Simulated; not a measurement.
# Contact shifts in metallic Nb

Nb in the cubic space group Fm3̄m. In a metal the field turns over some spins near the Fermi level, and their density at a nucleus adds to the field there. This was computed with PBE, by applying a field of 300 T to the spins on a 26 × 26 × 26 k-mesh and dividing the contact field by it.

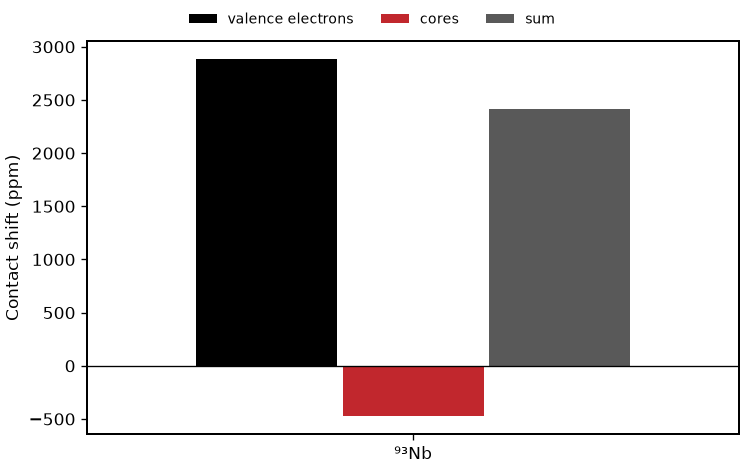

⁹³Nb has a contact shift of 2411 ppm (0.24 %). The orbital shift, which can be large in transition metals, isn't computed here. With only a 9 × 9 × 9 mesh the shift of Nb comes to 4411 ppm; such shifts need dense meshes. This is not the usual form of Nb, which has the space group Im3̄m.

Measured cost of this study's runs, whether or not they are used above (PBE, spin-polarised, Nb, 1 atom, cutoff 420 eV), all on 4 threads of Arm Neoverse V1, shared host:

| run | k-mesh | wall time |
| --- | --- | --- |
| SCF, fields at the nuclei and DOS | 26×26×26 | 8.9 s |
| SCF and fields at the nuclei | 9×9×9 | 1.4 s |
